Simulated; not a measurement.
## Molecular dynamics of C3H9Cl2O3Ta (part 1 of 2)

System: C3H9Cl2O3Ta.
Method: UKS r2SCAN-d3bj/def2-SVP.

The geometry comes from this level: PBE0-D4/def2-TZVP. Figures and captions count atoms from 1; the log counts them from 0 in places.

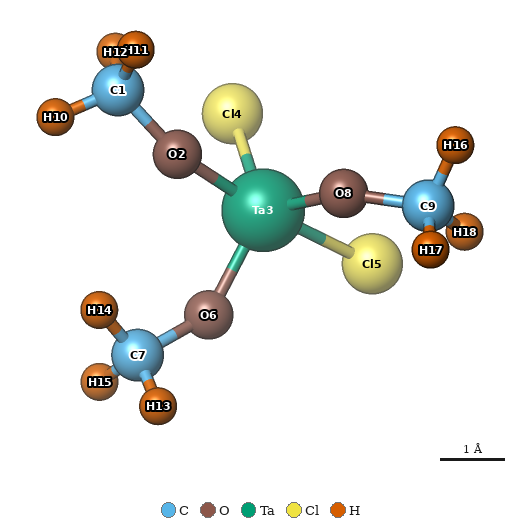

**Figure 1.** The structure as given in the input (ball-and-stick view, seen at a tilt; atoms are numbered from 1 in the order of the input). Sticks mark near contacts. Bond lengths as drawn: Cl–Ta 2.36 to 2.38 Å, C–H 1.09 to 1.10 Å, C–O 1.39 to 1.40 Å and O–Ta 1.86 to 1.88 Å.

### The input
```yaml
crystal:
  periodic: [false, false, false]
  atoms:
    - {symbol: C, position_ang: [1.498186, -1.723171, -1.524170]}
    - {symbol: O, position_ang: [0.766623, -0.822173, -0.756479]}
    - {symbol: Ta, position_ang: [-0.840464, -0.013481, -0.213823]}
    - {symbol: Cl, position_ang: [-1.832263, -1.266136, -1.944183]}
    - {symbol: Cl, position_ang: [-3.025675, 0.759832, 0.310041]}
    - {symbol: O, position_ang: [-0.221844, 1.714851, -0.535884]}
    - {symbol: C, position_ang: [0.926363, 2.421221, -0.916932]}
    - {symbol: O, position_ang: [-0.657739, -0.583182, 1.554303]}
    - {symbol: C, position_ang: [-1.240581, -0.599715, 2.828637]}
    - {symbol: H, position_ang: [2.290173, -1.199412, -2.066879]}
    - {symbol: H, position_ang: [1.952610, -2.479377, -0.877728]}
    - {symbol: H, position_ang: [0.834786, -2.214725, -2.244048]}
    - {symbol: H, position_ang: [1.216871, 3.103682, -0.114522]}
    - {symbol: H, position_ang: [1.750743, 1.730870, -1.121113]}
    - {symbol: H, position_ang: [0.710035, 3.002690, -1.816199]}
    - {symbol: H, position_ang: [-1.292775, -1.630745, 3.186193]}
    - {symbol: H, position_ang: [-0.625012, -0.015012, 3.516719]}
    - {symbol: H, position_ang: [-2.247538, -0.174818, 2.787964]}
basis:
  gaussian: {orbitals: def2-SVP}
magnetization: {spin_polarized: true, initial_magnetization: 0}
hamiltonian: {xc: {name: r2SCAN}, dispersion: d3bj}
md: {timestep: 0.5 fs, n_steps: 50, ensemble: nve, temperature: 700, initial_velocities: maxwell_boltzmann, seed: 215}
```

Run on 4 CPU threads, shared host.

Launched with:
```bash
dft run in.yaml --threads 4 --pin off --events-out ev --progress --plain --max-ram 46080MiB --backend cuda --devices 0, --max-vram 37GiB
```

### The program's output
```
Warning: the engine holds no damping parameters fitted to this dispersion correction and functional, so the run takes those fitted to r2scan beside the three-body term, which d3bj leaves out (hamiltonian.dispersion, under Limitations)
Functional definition: r2SCAN
  name "r2SCAN"
  cite "Furness, Kaplan, Ning, Perdew & Sun, J. Phys. Chem. Lett. 11, 8208 (2020) doi:10.1021/acs.jpclett.0c02405"
  cite "Furness, Kaplan, Ning, Perdew & Sun, J. Phys. Chem. Lett. 11, 9248 (2020) doi:10.1021/acs.jpclett.0c03077"
  parent r2scan
  parameter k0 = 0.174
  parameter k1 = 0.065
  parameter a1 = 4.9479
  exchange = r2scan_x(k0 = k0, k1 = k1, a1 = a1)
  correlation = r2scan_c
2119 factors; their error is unknown
mean field evaluation 1: about -35966.7928 eV, gradient 6.2e1 eV
mean field evaluation 2: about -35810.0403 eV, gradient 2.0e2 eV
mean field evaluation 4: about -35981.1087 eV, gradient 2.0e1 eV
mean field evaluation 8: about -35982.7463 eV, gradient 3.0e-1 eV
mean field evaluation 16: about -35982.6523 eV, gradient 1.1e-3 eV
mean field -35982.65232057 eV, -1322.3380828631 hartree, gradient 3.7e-5 eV, S^2 0.000000; 0 other end points of the search recorded, 0 dependent functions left out
the calculation of the forces begins
reference -35982.65234476 eV, -1322.3380837520 hartree; 49, 49 occupied and 148, 148 virtual orbitals, 2119 factors
md step     0: t =     0.00 fs  T =   700.0 K  F+E_penalty+E_count = -35982.80751116 eV  E_kin = 1.447712 eV  conserved = -35981.35979917 eV  (36 SCF iters)
these checks for a lower state are left out or cut short: starts, cluster_reference, orbital_swaps, neighbouring_geometries, increment
2119 factors; their error is unknown
mean field -35982.61712434 eV, -1322.3367894255 hartree, gradient 7.2e-6 eV, S^2 0.000000; 0 other end points of the search recorded, 0 dependent functions left out
the calculation of the forces begins
reference -35982.61714850 eV, -1322.3367903135 hartree; 49, 49 occupied and 148, 148 virtual orbitals, 2119 factors
md step     1: t =     0.50 fs  T =   683.3 K  F+E_penalty+E_count = -35982.77254574 eV  E_kin = 1.413261 eV  conserved = -35981.35928441 eV  (37 SCF iters)
[... from here on the SCF iterations and repeated set-up lines of each step are left out, up to the last step ...]
md step     2: t =     1.00 fs  T =   645.7 K  F+E_penalty+E_count = -35982.69340083 eV  E_kin = 1.335356 eV  conserved = -35981.35804505 eV  (37 SCF iters)
md step     3: t =     1.50 fs  T =   596.1 K  F+E_penalty+E_count = -35982.58932855 eV  E_kin = 1.232784 eV  conserved = -35981.35654441 eV  (37 SCF iters)
md step     4: t =     2.00 fs  T =   545.5 K  F+E_penalty+E_count = -35982.48348730 eV  E_kin = 1.128087 eV  conserved = -35981.35540025 eV  (37 SCF iters)
md step     5: t =     2.50 fs  T =   502.2 K  F+E_penalty+E_count = -35982.39362876 eV  E_kin = 1.038597 eV  conserved = -35981.35503154 eV  (38 SCF iters)
md step     6: t =     3.00 fs  T =   469.2 K  F+E_penalty+E_count = -35982.32579897 eV  E_kin = 0.970402 eV  conserved = -35981.35539679 eV  (38 SCF iters)
md step     7: t =     3.50 fs  T =   444.2 K  F+E_penalty+E_count = -35982.27478139 eV  E_kin = 0.918701 eV  conserved = -35981.35607995 eV  (38 SCF iters)
md step     8: t =     4.00 fs  T =   422.3 K  F+E_penalty+E_count = -35982.23011185 eV  E_kin = 0.873481 eV  conserved = -35981.35663058 eV  (38 SCF iters)
md step     9: t =     4.50 fs  T =   399.4 K  F+E_penalty+E_count = -35982.18286393 eV  E_kin = 0.826038 eV  conserved = -35981.35682556 eV  (38 SCF iters)
md step    10: t =     5.00 fs  T =   373.6 K  F+E_penalty+E_count = -35982.12930545 eV  E_kin = 0.772618 eV  conserved = -35981.35668704 eV  (38 SCF iters)
md step    11: t =     5.50 fs  T =   345.5 K  F+E_penalty+E_count = -35982.07092880 eV  E_kin = 0.714579 eV  conserved = -35981.35635010 eV  (38 SCF iters)
md step    12: t =     6.00 fs  T =   317.5 K  F+E_penalty+E_count = -35982.01264154 eV  E_kin = 0.656709 eV  conserved = -35981.35593263 eV  (38 SCF iters)
md step    13: t =     6.50 fs  T =   292.8 K  F+E_penalty+E_count = -35981.96101424 eV  E_kin = 0.605531 eV  conserved = -35981.35548347 eV  (38 SCF iters)
md step    14: t =     7.00 fs  T =   274.8 K  F+E_penalty+E_count = -35981.92340015 eV  E_kin = 0.568387 eV  conserved = -35981.35501347 eV  (38 SCF iters)
md step    15: t =     7.50 fs  T =   267.4 K  F+E_penalty+E_count = -35981.90753699 eV  E_kin = 0.552969 eV  conserved = -35981.35456804 eV  (38 SCF iters)
md step    16: t =     8.00 fs  T =   273.8 K  F+E_penalty+E_count = -35981.92059879 eV  E_kin = 0.566312 eV  conserved = -35981.35428706 eV  (38 SCF iters)
md step    17: t =     8.50 fs  T =   296.2 K  F+E_penalty+E_count = -35981.96691583 eV  E_kin = 0.612534 eV  conserved = -35981.35438169 eV  (37 SCF iters)
md step    18: t =     9.00 fs  T =   333.5 K  F+E_penalty+E_count = -35982.04479613 eV  E_kin = 0.689786 eV  conserved = -35981.35501002 eV  (37 SCF iters)
md step    19: t =     9.50 fs  T =   381.1 K  F+E_penalty+E_count = -35982.14429585 eV  E_kin = 0.788166 eV  conserved = -35981.35612999 eV  (37 SCF iters)
md step    20: t =    10.00 fs  T =   430.6 K  F+E_penalty+E_count = -35982.24805526 eV  E_kin = 0.890606 eV  conserved = -35981.35744941 eV  (37 SCF iters)
md step    21: t =    10.50 fs  T =   472.6 K  F+E_penalty+E_count = -35982.33584800 eV  E_kin = 0.977311 eV  conserved = -35981.35853679 eV  (37 SCF iters)
md step    22: t =    11.00 fs  T =   499.1 K  F+E_penalty+E_count = -35982.39121567 eV  E_kin = 1.032214 eV  conserved = -35981.35900186 eV  (37 SCF iters)
md step    23: t =    11.50 fs  T =   507.1 K  F+E_penalty+E_count = -35982.40742027 eV  E_kin = 1.048760 eV  conserved = -35981.35866071 eV  (36 SCF iters)
md step    24: t =    12.00 fs  T =   499.2 K  F+E_penalty+E_count = -35982.39010981 eV  E_kin = 1.032453 eV  conserved = -35981.35765645 eV  (37 SCF iters)
md step    25: t =    12.50 fs  T =   482.8 K  F+E_penalty+E_count = -35982.35497717 eV  E_kin = 0.998529 eV  conserved = -35981.35644840 eV  (37 SCF iters)
md step    26: t =    13.00 fs  T =   466.6 K  F+E_penalty+E_count = -35982.32068558 eV  E_kin = 0.965069 eV  conserved = -35981.35561647 eV  (36 SCF iters)
md step    27: t =    13.50 fs  T =   456.7 K  F+E_penalty+E_count = -35982.30012652 eV  E_kin = 0.944603 eV  conserved = -35981.35552383 eV  (36 SCF iters)
md step    28: t =    14.00 fs  T =   454.0 K  F+E_penalty+E_count = -35982.29495366 eV  E_kin = 0.938863 eV  conserved = -35981.35609094 eV  (36 SCF iters)
md step    29: t =    14.50 fs  T =   454.4 K  F+E_penalty+E_count = -35982.29666450 eV  E_kin = 0.939775 eV  conserved = -35981.35688907 eV  (36 SCF iters)
md step    30: t =    15.00 fs  T =   452.3 K  F+E_penalty+E_count = -35982.29286816 eV  E_kin = 0.935391 eV  conserved = -35981.35747694 eV  (36 SCF iters)
md step    31: t =    15.50 fs  T =   443.1 K  F+E_penalty+E_count = -35982.27396427 eV  E_kin = 0.916310 eV  conserved = -35981.35765400 eV  (36 SCF iters)
md step    32: t =    16.00 fs  T =   425.0 K  F+E_penalty+E_count = -35982.23646289 eV  E_kin = 0.878995 eV  conserved = -35981.35746770 eV  (36 SCF iters)
md step    33: t =    16.50 fs  T =   399.2 K  F+E_penalty+E_count = -35982.18260646 eV  E_kin = 0.825533 eV  conserved = -35981.35707360 eV  (36 SCF iters)
md step    34: t =    17.00 fs  T =   368.3 K  F+E_penalty+E_count = -35982.11821778 eV  E_kin = 0.761616 eV  conserved = -35981.35660212 eV  (36 SCF iters)
md step    35: t =    17.50 fs  T =   335.9 K  F+E_penalty+E_count = -35982.05075097 eV  E_kin = 0.694647 eV  conserved = -35981.35610352 eV  (37 SCF iters)
md step    36: t =    18.00 fs  T =   306.0 K  F+E_penalty+E_count = -35981.98838350 eV  E_kin = 0.632802 eV  conserved = -35981.35558137 eV  (37 SCF iters)
md step    37: t =    18.50 fs  T =   282.7 K  F+E_penalty+E_count = -35981.93973578 eV  E_kin = 0.584669 eV  conserved = -35981.35506668 eV  (36 SCF iters)
md step    38: t =    19.00 fs  T =   270.0 K  F+E_penalty+E_count = -35981.91315105 eV  E_kin = 0.558468 eV  conserved = -35981.35468294 eV  (36 SCF iters)
md step    39: t =    19.50 fs  T =   270.8 K  F+E_penalty+E_count = -35981.91467020 eV  E_kin = 0.560040 eV  conserved = -35981.35463026 eV  (36 SCF iters)
md step    40: t =    20.00 fs  T =   285.2 K  F+E_penalty+E_count = -35981.94500985 eV  E_kin = 0.589940 eV  conserved = -35981.35506993 eV  (39 SCF iters)
md step    41: t =    20.50 fs  T =   310.1 K  F+E_penalty+E_count = -35981.99726981 eV  E_kin = 0.641290 eV  conserved = -35981.35597966 eV  (38 SCF iters)
md step    42: t =    21.00 fs  T =   338.6 K  F+E_penalty+E_count = -35982.05745612 eV  E_kin = 0.700357 eV  conserved = -35981.35709930 eV  (37 SCF iters)
md step    43: t =    21.50 fs  T =   362.9 K  F+E_penalty+E_count = -35982.10857243 eV  E_kin = 0.750556 eV  conserved = -35981.35801624 eV  (38 SCF iters)
md step    44: t =    22.00 fs  T =   376.5 K  F+E_penalty+E_count = -35982.13695513 eV  E_kin = 0.778612 eV  conserved = -35981.35834272 eV  (38 SCF iters)
md step    45: t =    22.50 fs  T =   377.2 K  F+E_penalty+E_count = -35982.13811948 eV  E_kin = 0.780212 eV  conserved = -35981.35790716 eV  (38 SCF iters)
md step    46: t =    23.00 fs  T =   368.6 K  F+E_penalty+E_count = -35982.11921606 eV  E_kin = 0.762335 eV  conserved = -35981.35688135 eV  (38 SCF iters)
md step    47: t =    23.50 fs  T =   358.0 K  F+E_penalty+E_count = -35982.09621525 eV  E_kin = 0.740448 eV  conserved = -35981.35576743 eV  (38 SCF iters)
md step    48: t =    24.00 fs  T =   353.5 K  F+E_penalty+E_count = -35982.08621678 eV  E_kin = 0.731062 eV  conserved = -35981.35515490 eV  (39 SCF iters)
md step    49: t =    24.50 fs  T =   359.4 K  F+E_penalty+E_count = -35982.09862911 eV  E_kin = 0.743288 eV  conserved = -35981.35534102 eV  (38 SCF iters)
these checks for a lower state are left out or cut short: starts, cluster_reference, orbital_swaps, neighbouring_geometries, increment
2119 factors; their error is unknown
mean field -35981.97395747 eV, -1322.3131534789 hartree, gradient 7.7e-6 eV, S^2 0.000000; 0 other end points of the search recorded, 0 dependent functions left out
the calculation of the forces begins
reference -35981.97398127 eV, -1322.3131543538 hartree; 49, 49 occupied and 148, 148 virtual orbitals, 2119 factors
2119 factors; their error is unknown
mean field evaluation 416: about -35982.0702 eV, gradient 1.8e-1 eV
mean field -35981.97395747 eV, -1322.3131534789 hartree, gradient 7.8e-6 eV, S^2 0.000000; 1 other end points of the search recorded, 0 dependent functions left out
the calculation of the forces begins
reference -35981.97398127 eV, -1322.3131543538 hartree; 49, 49 occupied and 148, 148 virtual orbitals, 2119 factors
md step    50: t =    25.00 fs  T =   374.5 K  F+E_penalty+E_count = -35982.13073629 eV  E_kin = 0.774608 eV  conserved = -35981.35612875 eV  (39 SCF iters)
```

Run time: the run behind this (18 atoms in its input) took 91 s on one NVIDIA H100 GPU, with 4 threads of AMD EPYC 7R13. The machine and GPU were shared, so the time is rough. The program was a development build.
